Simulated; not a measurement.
# Effective band structure of ZrB with random displacements of 0.08 Å, part 2 of 2

How much of the parent's band structure survives atomic motion in ZrB with random displacements of 0.08 Å?

DFT, r2SCAN, plane-wave PAW, default files, scalar-relativistic.

So far: The structure; Effective bands.

## 2. Effective bands (continued)

Shapes are the site's partial DOS without matrix elements, which overweights lines from ligand s bands. Emission peaks, by row:

```
          line  energy (eV)  height (%)
    Zr L-beta2         -5.8       28.37
    Zr L-beta2        -0.95         100
           B K         -1.9       29.79
           B K        -0.95         100
B K, E along x         -1.9       29.38
B K, E along x        -0.95       99.63
B K, E along y         -1.9        30.7
B K, E along y        -0.95       100.7
B K, E along z        -0.95       99.68
```

The spectra weight each projected shell by its atomic cross section (Dirac–Hartree–Slater) and angular factor, for unpolarised light with the analyser at 54.7° from the beam. Broadening, on top of any smearing of the DOS itself: a Gaussian of 0.1 eV and a Lorentzian of 0.2 eV plus 0.08 times the binding energy (full widths), Fermi edge at 300 K. Curves are cut 10 eV under the photon energy, above any shell that the free atom's threshold puts out of reach, or at the lower edge of the window: 11.2 eV at 21.2 eV, 28.2 eV at 40.8 eV, 28.2 eV at 1486.7 eV, 28.2 eV at 2150 eV and 28.2 eV at 9251.7 eV. A star in tables and legends marks shells that hold the states left over by the projection (0.2 % of the filled ones), a stand-in for orbitals that the files don't project on. Dipole terms alone, which is rough above 3 keV; no background, satellites or final-state effects.

How the area divides among the shells (%):

```
shell  21.2 eV  40.8 eV  1486.7 eV  2150 eV  9251.7 eV
 B 2s      3.8      5.6        1.0      0.8        0.4
 B 2p     16.6      9.2        0.0      0.0        0.0
Zr 5s      0.1      0.2        0.8      0.9        2.2
Zr 4p      0.0     58.3       85.9     89.3       95.0
Zr 4d     79.4     26.7       12.1      8.8        2.1
```

States with weight above 0.08 nearest the zero at Γ of the zone, within the window kept, -8.9 to 4.0 eV (levels that the program groups as degenerate share a row):

```
E (eV)  weight, total
 -8.92           0.99
  1.84           0.28
  1.92           0.09
  1.97           0.11
  2.11           0.78
  2.16           0.82
  2.25           0.66
  3.62           0.92
  3.69           0.92
  3.94           0.85
```

States with weight above 0.08 nearest the zero at X of the zone, within the window kept, -8.9 to 4.0 eV (levels that the program groups as degenerate share a row):

```
E (eV)  weight, total
 -7.04           0.19
 -1.16           0.14
 -1.14           0.21
 -1.10           0.32
 -0.44           0.77
 -0.16           0.14
  2.60           0.35
  2.62           0.65
  2.64           0.65
  2.65           0.28
```

States with weight above 0.08 nearest the zero at U of the zone, within the window kept, -8.9 to 4.0 eV (levels that the program groups as degenerate share a row):

```
E (eV)  weight, total
 -1.84           0.88
 -0.87           0.08
 -0.83           0.12
 -0.77           0.55
  0.10           0.09
  0.24           0.41
  0.34           0.31
  3.10           0.18
  3.26           0.25
  3.48           0.09
```

States with weight above 0.08 nearest the zero at K of the zone, within the window kept, -8.9 to 4.0 eV (levels that the program groups as degenerate share a row):

```
E (eV)  weight, total
 -1.87           0.92
 -0.91           0.13
 -0.87           0.13
 -0.83           0.09
 -0.81           0.37
 -0.75           0.17
  0.26           0.12
  0.29           0.70
  3.25           0.61
  3.67           0.25
```

At the Fermi level the DOS is 11.48 states/eV a cell, and on the broadened curves Zr 4d holds 53 % of the total there.

## 3. The host crystal

System of this step: ZrB. The structure is cubic, space group Fm-3m (No. 225). Conventional cell: a = 4.650 Å, b = 4.650 Å, c = 4.650 Å, α = 90.00°, β = 90.00°, γ = 90.00°. Nearest to Zr lie 6 B at 2.33 Å. B has 6 Zr at 2.33 Å nearest. Farther neighbours are not listed.

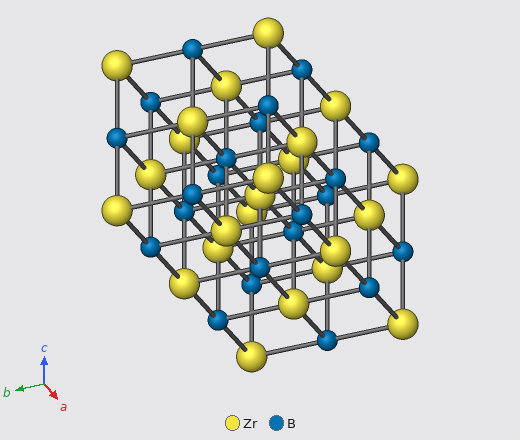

The cell of this step (zirconium yellow, boron blue). 2×1×1 conventional cells are drawn. Some periodic images of atoms are drawn too.

The perfect host is the reference for the supercell.

Contents of input.yaml:

```yaml
crystal:
  lattice:
    - [0.0, 2.325, 2.325]
    - [2.325, 0.0, 2.325]
    - [2.325, 2.325, 0.0]
  atoms:
    - { symbol: Zr, position: [0.0, 0.0, 0.0] }
    - { symbol: B, position: [0.5, 0.5, 0.5] }
kpoints:
  mp_grid: { grid: [14, 14, 14] }
  band_path:
    path:
      - [[0.0, 0.0, 0.0], [0.5, 0.0, 0.5], [0.625, 0.25, 0.625]]
      - [[0.375, 0.375, 0.75], [0.0, 0.0, 0.0], [0.5, 0.5, 0.5], [0.5, 0.25, 0.75], [0.5, 0.0, 0.5]]
    npoints: 11
scf:
  occupations: { method: fermi_dirac, width: 0.05 }
  n_extra_bands: 12
hamiltonian:
  xc: r2scan
  pseudopotentials: { kind: paw }
output:
  forces: true
  stress: true
  dos:
    projected: true
    de: 0.05
    e_range: [-30, 12]
    nscf_kmesh: { grid: [20, 20, 20] }
  fatbands: true
```

Launch:

```bash
> dft run input.yaml --threads 4 --pin off --max-ram 10240MiB --backend cpu --events-out ev --progress --plain --runs-dir out
```

Numbers of over 12 decimals in the logs are rounded to 6 here.

The log of the run:

```text
[...]
Crystal: 2 atoms, lattice volume = 25.136 Å³
Basis set: ecut = 500 eV, 609 PW (Γ), exchange–correlation on 96×96×96 points (64 copies of the dense FFT grid, shifted against one another)
Bands: 20, of which v1, the nominal top of the filled ones, is band 8 counted from 1 (7 counted from 0)
Symmetry: 48 space group operations
[...]
k-points: 104 of 2744
[...]
SCF iter   1: F=—  HF=-4351.962188 eV  |F-HF|=—  |Δ(HF+E_count)|=         —  Δρ=6.31e-3  dr2=7.99e-3  dr2_τ=1.14e-1  ethr=1.77e-3  ⟨swp⟩=5.5  Hψ=10484  notcnv=0  defer=205
[...]
SCF iter   7: F=-4352.019078 eV  HF=-4352.019078 eV  |F-HF|=6.47e-9  |Δ(HF+E_count)|=   4.50e-8  Δρ=9.44e-6  dr2=2.40e-8  dr2_τ=2.48e-10  ethr=6.67e-10  ⟨swp⟩=7.6  Hψ=9803  notcnv=0
SCF 1 converged in 7 iterations: F = -4352.019078 eV  dr2 = 2.40e-8
[...]
NSCF: frozen V_eff on 68 k-points
[...]
SCF converged after 7 iterations
Free energy (F): -4352.019078 eV
[...]
Internal energy: -4352.011328 eV  (E = F + TS)
E sigma→0 (E₀):  -4352.015203 eV
Entropy (-TS):   -0.007750 eV (-3.875 meV/atom)
Fermi energy:    14.547901 eV
[...]
--- Stress (GPa, compression-positive) ---
       36.605962       0.000000       0.000000
       -0.000000      36.605962      -0.000000
       -0.000000       0.000000      36.605962
  P = ⅓ Tr σ = 36.6060 GPa (366.060 kbar)
--- Band table (eV; the first three rows and the last of 104) ---
  k-point 0: bands = [... 4 lower, 5.6420, 16.7317, 16.7317, 16.7317, 18.4197, 18.4197, 18.5594, 18.5594, ... 8 higher]
  k-point 1: bands = [... 4 lower, 5.7896, 16.2369, 16.6040, 16.6040, 17.4309, 17.4309, 18.8211, 19.9651, ... 8 higher]
  k-point 2: bands = [... 4 lower, 6.2132, 15.2509, 15.7412, 15.7412, 17.5094, 17.5094, 19.2086, 21.6005, ... 8 higher]
  k-point 103: bands = [... 4 lower, 8.4842, 13.4456, 13.6117, 13.6716, 19.5085, 20.6513, 21.9392, 23.2384, ... 8 higher]
```

Elapsed: 2.9 s, on 4 threads of AMD EPYC 7B13 (Zen 3), shared host; peak memory 0.48 GiB.

This step gave:

| Item | Value |
| --- | --- |
| free energy | -4352.0191 eV |
| energy at zero smearing | -4352.0152 eV |
| smearing term TS | 0.007750 eV |
| Fermi energy | 14.55 eV |
| symmetry operations | 48 |
| pressure | 36.61 GPa |
| DOS at the Fermi level | 0.9459 states/eV/cell |

Electronic bands along the path, in eV, zero at the Fermi level; # counts the bands kept:

```
    point     #1     #2     #3     #4    #5    #6    #7
        Γ  -8.92   2.17   2.17   2.17  3.86  3.86  4.00
        X  -7.04  -1.09  -0.42   2.65  2.65  5.67  7.37
        U  -6.17  -1.82  -0.82   0.24  3.44  6.46  7.73
jump to K  -6.17  -1.82  -0.82   0.24  3.44  6.46  7.73
        Γ  -8.92   2.17   2.17   2.17  3.86  3.86  4.00
        L  -4.39  -4.05  -1.51  -1.51  6.16  6.16  7.87
        W  -6.01  -1.04  -1.04  -1.04  5.54  5.54  7.38
        X  -7.04  -1.09  -0.42   2.65  2.65  5.67  7.37
```

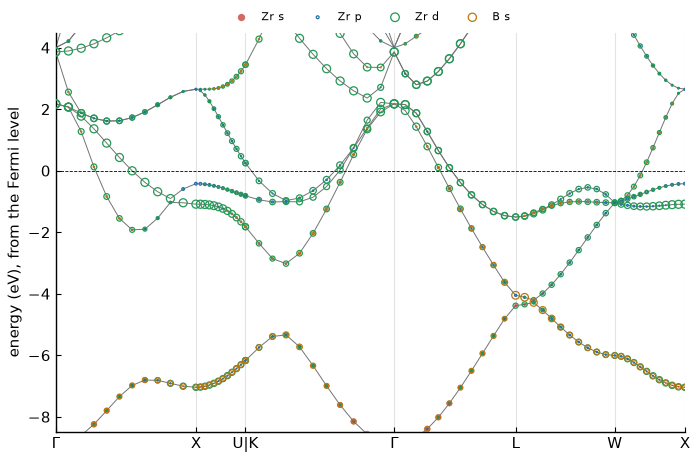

Electronic bands along the path; dots are coloured as in the legend, and their area grows with the weight.

Recipe: projected DOS times atomic cross section and asymmetry factor (unpolarised light, 60° from the beam), occupied states only, Fermi edge at 300 K, a Lorentzian width of 0.1 eV growing by 0.08 eV per eV of binding energy, and a resolution of 0.6 eV. Curves are cut 10 eV under the photon energy, above any shell that the free atom's threshold puts out of reach, or at the lower edge of the window: 11.2 eV at 21.2 eV, 27.9 eV at 40.8 eV, 27.9 eV at 1486.7 eV, 27.9 eV at 5950 eV and 27.9 eV at 9251.7 eV. Matrix elements of the solid and inelastic losses aren't modelled, nor non-dipole terms, which matter above 3 keV.

Share of each shell in the spectrum's area (%), by photon energy:

```
shell  21.2 eV  40.8 eV  1486.7 eV  5950 eV  9251.7 eV
Zr 5s      0.1      0.2        0.8      1.7        2.3
Zr 4p      0.0     59.0       86.1     94.4       95.0
Zr 4d     78.3     26.0       11.8      3.2        2.1
 B 2s      4.1      5.7        1.1      0.5        0.4
 B 2p     17.4      9.1        0.0      0.0        0.0
```

Cross sections used, in Mb an electron:

```
shell  21.2 eV  40.8 eV  1486.7 eV  5950 eV  9251.7 eV
Zr 5s    0.033    0.038     2.2e-4   1.5e-5     5.6e-6
Zr 4p        -      1.0     0.0024   8.2e-5     2.3e-5
Zr 4d      5.5     0.79     5.6e-4   4.9e-6     8.7e-7
 B 2s     0.80     0.48     1.4e-4   2.1e-6     5.0e-7
 B 2p      1.6     0.36     2.4e-6   9.2e-9     1.4e-9
```

At this lattice the functional leaves a pressure of 36.6 GPa, which widens the bands against the functional's own equilibrium. At the Fermi level the DOS is 0.95 states/eV a cell, and on the broadened curves Zr 4d holds 54 % of the total there.

## 4. Outcome

| Property | Result |
| --- | --- |
| least gap of the main run, on its meshes and path | under 0.05 eV or none |
| weight of the stored levels near the edges (6 eV each way at most) held by levels of under half a state | 38 %, in 13.5 levels a point |
| strongest listed peak within 13 eV of the zero, at 1486.7 eV | 1.0 eV binding, mostly Zr 4d |
| strongest listed peak within 13 eV of the zero, at 21.2 eV | 1.0 eV binding, mostly Zr 4d |
| Zr 4d centre of the filled part | -2.50 eV (3.1 states an atom) |

What this shows: In ZrB with random displacements of 0.08 Å, 36 % of the unfolded weight of the stored levels near the edges (6 eV each way at most) lies in levels of weight 0.8 or more, which follow one band of the small cell, and 38 % in levels under 0.5; close or degenerate levels can share a band's weight without a visible splitting, and the cell has no clear gap on its mesh. At 21.2 eV the valence spectrum has its highest listed peak within 10.8 eV at 1.0 eV (Zr 4d). At 1486.7 eV the valence spectrum has its highest listed peaks within 13 eV at 1.0 eV (Zr 4d) and 6.0 eV (Zr 4d), and the deeper Zr 4p line at 25.9 eV is higher still (without the spin–orbit splitting that a measurement shows). The shell named is the one with most of the intensity, cross sections included, not always the one with most states there. Point labels of the unfolded spectra are those of the small cell's ideal zone; band tables of other cells use their own zones, and a strained cell shifts the points a little. One cell of 24 atoms and one direction of each star were sampled; over many such cells the split levels would merge into broadened bands.

[Logs are printed without paths, hosts, clocks, repeated set-up lines and the standing remarks that a program may print on its own settings, such as how far it seeks lower states.]

[Hosts, paths, dates, database ids (printed as entryN), source tags and the programs' standing remarks are cut or masked in the printed files.]

[Maps of the electrostatic potential energy from the program leave out the sawtooth potential of an applied field or a dipole correction, so their vacuum need not be flat; work functions include it.]
